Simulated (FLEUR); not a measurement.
# FeBiO3: parallel and opposed starts

Wanted: the moments of FeBiO3 and the energy of each order that was tried.

Program: FLEUR MaX-R8.1. Level of theory: PBE with U = 4.5 eV on Fe d; all-electron FLAPW, Dirac cores, scalar-relativistic bands. Results are calculated unless marked as measured.

## Step 1: Set-up

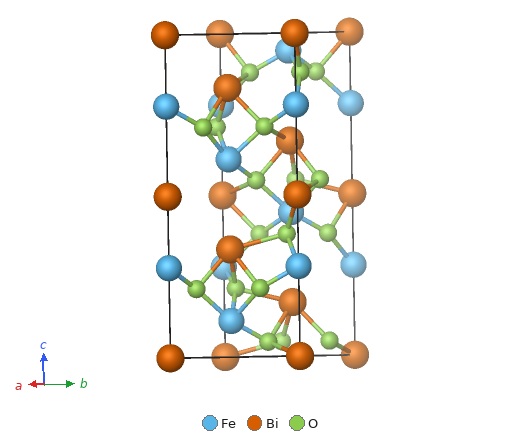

The cell as given, slightly off an axis (iron blue, bismuth orange, oxygen green). This picture shows the conventional cell, with its axes. Bonds to atoms that aren't drawn are left out. Some periodic images of atoms are drawn too.

As a file:

```cif
data_structure
_symmetry_space_group_name_H-M 'P 1'
_symmetry_Int_Tables_number 1
_cell_length_a 5.6368
_cell_length_b 5.6368
_cell_length_c 5.6368
_cell_angle_alpha 59.424
_cell_angle_beta 59.424
_cell_angle_gamma 59.424
_cell_volume 124.98
loop_
_atom_site_label
_atom_site_type_symbol
_atom_site_fract_x
_atom_site_fract_y
_atom_site_fract_z
_atom_site_occupancy
Fe1 Fe 0.22120 0.22120 0.22120 1
Fe2 Fe 0.72120 0.72120 0.72120 1
Bi3 Bi 0.00000 0.00000 0.00000 1
Bi4 Bi 0.50000 0.50000 0.50000 1
O5 O 0.39730 0.52330 0.94230 1
O6 O 0.94230 0.39730 0.52330 1
O7 O 0.52330 0.94230 0.39730 1
O8 O 0.44230 0.02330 0.89730 1
O9 O 0.02330 0.89730 0.44230 1
O10 O 0.89730 0.44230 0.02330 1
```

## Step 2: Run 1 (ferro ++)

The parallel start comes first: it shows whether parallel moments hold. A Hubbard U acts on the open shell, since semilocal functionals spread its electrons too much.

inpgen writes inp.xml from crystal.txt; cutoffs, mixing, functional, smearing and local orbitals are then set in the file. The k list default-1 (kpts.xml, not shown) is a Γ-centred 6×6×6 mesh; where the ranks do not divide the number of points, some are split in two of half the weight.

File inp.xml:

```
<?xml version="1.0" encoding="UTF-8" standalone="no"?>
<fleurInput fleurInputVersion="0.39">
   <comment>
      FeBiO3
   </comment>
   <calculationSetup>
      <cutoffs Kmax="4.4" Gmax="13.2" GmaxXC="13.2" numbands="0"/>
      <scfLoop itmax="120" minDistance="0.0001" maxIterBroyd="15" imix="Anderson" alpha="0.05" precondParam="0.0" spinf="2.0" sdNocoIR="T"/>
      <coreElectrons ctail="T" frcor="F" kcrel="0" coretail_lmax="0"/>
      <xcFunctional name="pbe" relativisticCorrections="F"/>
      <magnetism jspins="2"/>
      <soc l_soc="F" theta="0.0" phi="0.0" spav="F"/>
      <expertModes spex="0" secvar="F"/>
      <geometryOptimization l_f="F" forcealpha="1.0" forcemix="BFGS" epsdisp="0.00001" epsforce="0.00001"/>
      <ldaU l_linMix="F" mixParam="0.05" spinf="1.0"/>
   </calculationSetup>
   <cell>
      <bzIntegration valenceElectrons="98.0" mode="hist" fermiSmearingEnergy="0.00183747">
         <kPointListSelection listName="default-1"/>
         <xi:include xmlns:xi="http://www.w3.org/2001/XInclude" href="kpts.xml"> </xi:include>
      </bzIntegration>
      <xi:include xmlns:xi="http://www.w3.org/2001/XInclude" href="sym.xml"> </xi:include>
      <bulkLattice scale="1.0">
         <bravaisMatrix>
            <row-1>    5.2795168469074802     3.0481304728061547     8.7349440565275120</row-1>
            <row-2>   -5.2795168469074802     3.0481304728061547     8.7349440565275120</row-2>
            <row-3>    0.0000000000000000    -6.0962609454800285     8.7349440565842045</row-3>
         </bravaisMatrix>
      </bulkLattice>
   </cell>
   <atomSpecies>
      <species name="Iron (Fe) 4.001" element="Fe" atomicNumber="26">
         <mtSphere radius="2.28" gridPoints="753" logIncrement="0.016"/>
         <atomicCutoffs lmax="8" lnonsphr="6"/>
         <electronConfig flipSpins="F">
            <coreConfig>(1s1/2) (2s1/2) (2p1/2) (2p3/2)</coreConfig>
            <valenceConfig>(3s1/2) (3p1/2) (3p3/2) (4s1/2) (3d3/2) (3d5/2)</valenceConfig>
            <stateOccupation state="(3d3/2)" spinUp="2.0" spinDown="0.4"/>
            <stateOccupation state="(3d5/2)" spinUp="3.0" spinDown="0.6"/>
         </electronConfig>
         <energyParameters s="4" p="4" d="3" f="4"/>
         <ldaU l="2" U="4.5" J="0.0" l_amf="F"/>
         <lo type="SCLO" l="0" n="3" eDeriv="0"/>
         <lo type="SCLO" l="1" n="3" eDeriv="0"/>
      </species>
      <species name="Bismuth (Bi)" element="Bi" atomicNumber="83">
         <mtSphere radius="2.8" gridPoints="925" logIncrement="0.015"/>
         <atomicCutoffs lmax="10" lnonsphr="8"/>
         <electronConfig flipSpins="F">
            <coreConfig>(1s1/2) (2s1/2) (2p1/2) (2p3/2) (3s1/2) (3p1/2) (3p3/2) (4s1/2) (3d3/2) (3d5/2) (4p1/2) (4p3/2) (5s1/2) (4d3/2) (4d5/2) (5p1/2) (5p3/2) (4f5/2) (4f7/2)</coreConfig>
            <valenceConfig>(6s1/2) (5d3/2) (5d5/2) (6p1/2) (6p3/2)</valenceConfig>
            <stateOccupation state="(6p1/2)" spinUp="0.500000" spinDown="0.500000"/>
            <stateOccupation state="(6p3/2)" spinUp="1.000000" spinDown="1.000000"/>
         </electronConfig>
         <energyParameters s="6" p="6" d="6" f="5"/>
         <lo type="SCLO" l="2" n="5" eDeriv="0"/>
      </species>
      <species name="Oxygen (O)" element="O" atomicNumber="8">
         <mtSphere radius="1.29" gridPoints="427" logIncrement="0.024"/>
         <atomicCutoffs lmax="6" lnonsphr="4"/>
         <electronConfig flipSpins="F">
            <coreConfig>(1s1/2)</coreConfig>
            <valenceConfig>(2s1/2) (2p1/2) (2p3/2)</valenceConfig>
            <stateOccupation state="(2p1/2)" spinUp="0.666667" spinDown="0.666667"/>
            <stateOccupation state="(2p3/2)" spinUp="1.333333" spinDown="1.333333"/>
         </electronConfig>
         <energyParameters s="2" p="2" d="3" f="4"/>
      </species>
   </atomSpecies>
   <atomGroups>
      <atomGroup species="Iron (Fe) 4.001">
         <relPos label="                   1">.2212000000 .2212000000 .2212000000</relPos>
         <relPos label="                   2">-.2788000000 -.2788000000 -.2788000000</relPos>
         <force calculate="T" relaxXYZ="TTT"/>
      </atomGroup>
      <atomGroup species="Bismuth (Bi)">
         <relPos label="                   3">.0000000000 .0000000000 .0000000000</relPos>
         <relPos label="                   4">1.000/2.000 1.000/2.000 1.000/2.000</relPos>
         <force calculate="T" relaxXYZ="TTT"/>
      </atomGroup>
      <atomGroup species="Oxygen (O)">
         <relPos label="                   5">.3973000000 -.4767000000 -.0577000000</relPos>
         <relPos label="                   6">-.0577000000 .3973000000 -.4767000000</relPos>
         <relPos label="                   7">-.4767000000 -.0577000000 .3973000000</relPos>
         <relPos label="                   8">.4423000000 .0233000000 -.1027000000</relPos>
         <relPos label="                   9">.0233000000 -.1027000000 .4423000000</relPos>
         <relPos label="                  10">-.1027000000 .4423000000 .0233000000</relPos>
         <force calculate="T" relaxXYZ="TTT"/>
      </atomGroup>
   </atomGroups>
   <output dos="F" band="F" slice="F">
      <bandDOS minEnergy="-.5*Htr" maxEnergy="0.5*Htr" sigma="0.015" storeEVData="T"/>
      <plotting iplot="0" polar="F">
         <plot TwoD="T" vec1="  1.0  0.0  0.0" vec2="  0.0  1.0  0.0" vec3="  0.0  0.0  1.0" zero="  0.0  0.0  0.0" file="plot"/>
      </plotting>
      <moessbauerParams electricFieldGradient="F" isomerShift="F" coreHyperfine="F" valenceHyperfine="F"/>
   </output>
</fleurInput>
```

File crystal.txt:

```
FeBiO3
&input film=F cartesian=F /
2.79380000000  1.61300118209  4.62233333329
-2.79380000000  1.61300118209  4.62233333329
0.00000000000  -3.22600236411  4.62233333332
1.8897261246
1.0 1.0 1.0

10
26 0.22120000000  0.22120000000  0.22120000000 : 4.001
26 0.72120000000  0.72120000000  0.72120000000 : 4.001
83 0.00000000000  0.00000000000  0.00000000000
83 0.50000000000  0.50000000000  0.50000000000
8 0.39730000000  0.52330000000  0.94230000000
8 0.94230000000  0.39730000000  0.52330000000
8 0.52330000000  0.94230000000  0.39730000000
8 0.44230000000  0.02330000000  0.89730000000
8 0.02330000000  0.89730000000  0.44230000000
8 0.89730000000  0.44230000000  0.02330000000

&kpt div1=6 div2=6 div3=6 gamma=T /
```

On the command line:

```bash
OMP_NUM_THREADS=1 inpgen -f crystal.txt > inpgen.log  # inp.xml is then edited as shown
OMP_NUM_THREADS=1 mpirun -n 8 fleur_MPI > fleur.log
```

What it wrote:

```text
Welcome to FLEUR        (www.flapw.de)
      MaX-Release 8.1          (www.max-centre.eu)

 ========== k-point set info ==========
 Selected k-point list: default-1
 k-point list type: mesh
 6 x 6 x 6
 Number of k points: 32

 ------------Calculation Setup---------------------------
 Number of MPI-tasks      :            8
 Number of PE/node        :            8
 Number of OMP-threads    :            1
 k-points in parallel     :            8
 pe's per k-point         :            1
 No of k-point loops      :            4
 Eigenvalue solver        :       lapack
 Number of basis functions:         1343
 Approximate size of matrices (H+S) per k-point:         0.054 GB
 --------------------------------------------------------
 no density matrix found ... skipping LDA+U
 Reset of history
 Iteration:     1   Distance:      27.43224087 me/bohr^3
 Iteration:     2   Distance:      23.79050657 me/bohr^3
 Iteration:     3   Distance:      19.95719952 me/bohr^3
 Iteration:     4   Distance:       9.38440298 me/bohr^3
 Iteration:     5   Distance:       9.44329198 me/bohr^3
 Iteration:     6   Distance:       4.84820993 me/bohr^3
 Iteration:     7   Distance:       2.44488028 me/bohr^3
 Iteration:     8   Distance:       1.08890341 me/bohr^3
 Iteration:     9   Distance:       1.29982239 me/bohr^3
 Iteration:    10   Distance:       0.45779093 me/bohr^3
 Iteration:    11   Distance:       0.23845279 me/bohr^3
 Iteration:    12   Distance:       0.09169135 me/bohr^3
 Iteration:    13   Distance:       0.03631651 me/bohr^3
 Iteration:    14   Distance:       0.02878075 me/bohr^3
 Iteration:    15   Distance:       0.00775774 me/bohr^3
 Iteration:    16   Distance:       0.00245217 me/bohr^3
 Iteration:    17   Distance:       0.00209837 me/bohr^3
 Iteration:    18   Distance:       0.00112768 me/bohr^3
 Iteration:    19   Distance:       0.00048898 me/bohr^3
 Iteration:    20   Distance:       0.00024936 me/bohr^3
 Iteration:    21   Distance:       0.00007484 me/bohr^3

 ********************************************************************
 Run finished successfully
 Stop message:
   all done
 ********************************************************************

--- out.xml (last complete iteration) ---
<iteration numberForCurrentRun="   21" overallNumber="   21">
         [... left out ...]
         <bandgap value="1.4859793273" units="eV"/>
         <sumValenceSingleParticleEnergies value="-20.3611006512" units="Htr"/>
         <FermiEnergy value="0.5054562895" units="Htr"/>
         <valenceDensity>
            <mtCharges spin="1">
               <mtCharge atomType="1" total="9.3790730" s="1.1701493" p="3.2184141" d="4.9283348" f="0.0450367"/>
               <mtCharge atomType="2" total="6.5412467" s="0.8654674" p="0.5180341" d="5.0661839" f="0.0641642"/>
               <mtCharge atomType="3" total="2.1076525" s="0.6475379" p="1.4581180" d="0.0017666" f="0.0001919"/>
            </mtCharges>
            <mtCharges spin="2">
               <mtCharge atomType="1" total="5.0940646" s="1.1431863" p="3.1829319" d="0.7094057" f="0.0423220"/>
               <mtCharge atomType="2" total="6.5169445" s="0.8628737" p="0.5031202" d="5.0650062" f="0.0613610"/>
               <mtCharge atomType="3" total="1.9464558" s="0.6345049" p="1.3108806" d="0.0009551" f="0.0000967"/>
            </mtCharges>
            <spinDependentCharge spin="1" total="54.0000000" interstitial="9.5134458" mtSpheres="44.4865542"/>
            <spinDependentCharge spin="2" total="44.0000000" interstitial="9.0992473" mtSpheres="34.9007527"/>
            <totalCharge value="98.0000000000"/>
         </valenceDensity>
         [... left out ...]
         <allElectronCharges>
            <spinDependentCharge spin="1" total="138.0000000" interstitial="9.5141185" mtSpheres="128.4858815"/>
            <spinDependentCharge spin="2" total="128.0000000" interstitial="9.0999193" mtSpheres="118.9000807"/>
            <totalCharge value="265.9999999651"/>
         </allElectronCharges>
         <magneticMomentsInMTSpheres units="muBohr">
            <globalMagMoment atomType="1" vec="0.00000   0.00000   4.28501"/>
            <localMagMoment atomType="1" vec="0.00000   0.00000   4.28501"/>
            <globalMagMoment atomType="2" vec="0.00000   0.00000   0.02430"/>
            <localMagMoment atomType="2" vec="0.00000   0.00000   0.02430"/>
            <globalMagMoment atomType="3" vec="0.00000   0.00000   0.16120"/>
            <localMagMoment atomType="3" vec="0.00000   0.00000   0.16120"/>
         </magneticMomentsInMTSpheres>
         <moessbauerParams unitsHFF="kG" unitsIS="e/bohr^3" unitsEFG="Htr/bohr^2">
         </moessbauerParams>
         <totalEnergy value="   -46159.9966697967" units="Htr">
            <sumOfEigenvalues value="   -28380.0694266113">
               <coreElectrons value="-28359.7083259601"/>
               <valenceElectrons value="-20.3611006512"/>
            </sumOfEigenvalues>
            <densityCoulombPotentialIntegral value="-80648.8591622524"/>
            <densityEffectivePotentialIntegral value="-81903.9500084745"/>
            <chargeDenXCDenIntegral value="-960.6902742275"/>
            <FockExchangeEnergyValence value="0.0000000000"/>
            <FockExchangeEnergyCore value="0.0000000000"/>
            <atomTypeDependentContributions atomType="1">
               <electronNucleiInteractionDifferentMTs value="3033.6919980438"/>
               <MadelungTerm value="-29.4310541376"/>
            </atomTypeDependentContributions>
            <atomTypeDependentContributions atomType="2">
               <electronNucleiInteractionDifferentMTs value="54683.5172393637"/>
               <MadelungTerm value="-99.5800781952"/>
            </atomTypeDependentContributions>
            <atomTypeDependentContributions atomType="3">
               <electronNucleiInteractionDifferentMTs value="509.7852139982"/>
               <MadelungTerm value="-43.5765015048"/>
            </atomTypeDependentContributions>
            <dftUCorrection value="-0.8246889372"/>
            <tkbTimesEntropy value="0.0000000000"/>
            <freeEnergy value="-46159.9966697967"/>
            <extrapolationTo0K value="-46159.9966697967"/>
         </totalEnergy>
         <ldaUDensityMatrix>
            <densityMatrixFor spin="1" atomType="1" uIndex="1" l="2" U="4.50000000" J="0.00000000">
               (+0.98510,+0.00000) (+0.00000,+0.00000) (+0.00000,+0.00000) (-0.01147,+0.01551) (+0.00000,+0.00000)
               (+0.00000,+0.00000) (+0.99442,+0.00000) (+0.00000,+0.00000) (+0.00000,+0.00000) (+0.01152,-0.01512)
               (+0.00000,+0.00000) (+0.00000,+0.00000) (+0.96945,+0.00000) (+0.00000,+0.00000) (+0.00000,+0.00000)
               (-0.01147,-0.01551) (+0.00000,+0.00000) (+0.00000,+0.00000) (+0.99486,+0.00000) (+0.00000,+0.00000)
               (+0.00000,+0.00000) (+0.01152,+0.01512) (+0.00000,+0.00000) (+0.00000,+0.00000) (+0.98451,+0.00000)
            </densityMatrixFor>
            <densityMatrixFor spin="2" atomType="1" uIndex="1" l="2" U="4.50000000" J="0.00000000">
               (+0.14143,+0.00000) (+0.00000,+0.00000) (+0.00000,+0.00000) (-0.03196,+0.06485) (+0.00000,+0.00000)
               (+0.00000,+0.00000) (+0.17120,+0.00000) (+0.00000,+0.00000) (+0.00000,+0.00000) (+0.03256,-0.06367)
               (+0.00000,+0.00000) (+0.00000,+0.00000) (+0.07976,+0.00000) (+0.00000,+0.00000) (+0.00000,+0.00000)
               (-0.03196,-0.06485) (+0.00000,+0.00000) (+0.00000,+0.00000) (+0.17693,+0.00000) (+0.00000,+0.00000)
               (+0.00000,+0.00000) (+0.03256,+0.06367) (+0.00000,+0.00000) (+0.00000,+0.00000) (+0.14008,+0.00000)
            </densityMatrixFor>
         </ldaUDensityMatrix>
         <ldaUDensityMatrixConvergence>
            <distance spin="1" distance="0.000000"/>
            <distance spin="2" distance="0.000003"/>
         </ldaUDensityMatrixConvergence>
         <densityConvergence units="me/bohr^3">
            <chargeDensity spin="1" distance="0.0000448663"/>
            <chargeDensity spin="2" distance="0.0000441152"/>
            <overallChargeDensity distance="0.0000748441"/>
            <spinDensity distance="0.0000481313"/>
         </densityConvergence>
      </iteration>
```

Elapsed: 6.3 min, on 8 MPI ranks of Arm Neoverse V2, shared host; peak memory 1.3 GiB.

Spin moment in the muffin-tin sphere by atom:

```
atom  spin moment in the muffin-tin sphere (μB)
 Fe1                                       4.29
 Fe2                                       4.29
 Bi3                                       0.02
 Bi4                                       0.02
  O5                                       0.16
  O6                                       0.16
  O7                                       0.16
  O8                                       0.16
  O9                                       0.16
 O10                                       0.16
```

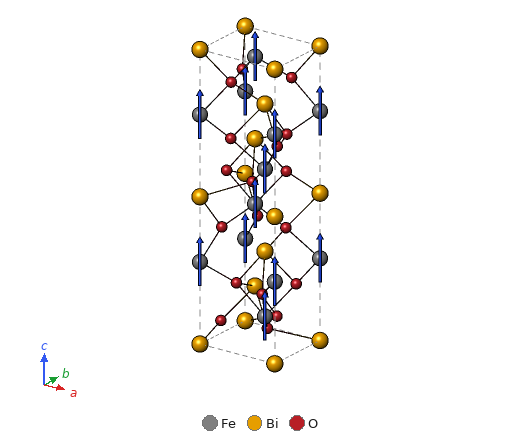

Spin moment in the muffin-tin sphere as arrows, the longest 4.29 μB. Up and down stand for the sign. Arrows give size and sign along the axis of quantisation, drawn up and down the page. Bonds to atoms that aren't drawn are left out. Some periodic images of atoms are drawn too.

This step gave:

* free energy: -1256077.4985 eV
* program's band gap on this mesh (in a metal only a level spacing): 1.486 eV
* magnetization: 10 μB
* final state: ferromagnetic

After 21 cycles the largest moment stands at 4.29 μB.

(Part 1 of 3 ends here.)

[Logs and program files are shortened in this print: banners, set-up blocks, solver, clock and traceback lines can be left out without a mark of their own.]

[Logs are printed without paths, hosts, clocks, repeated set-up lines and the standing remarks that a program may print on its own settings, such as how far it seeks lower states.]

[Hosts, paths, dates, database ids (printed as entryN), source tags and the programs' standing remarks are cut or masked in the printed files.]

[Where a cell is said to come from a database of computed structures, the database is the Materials Project.]
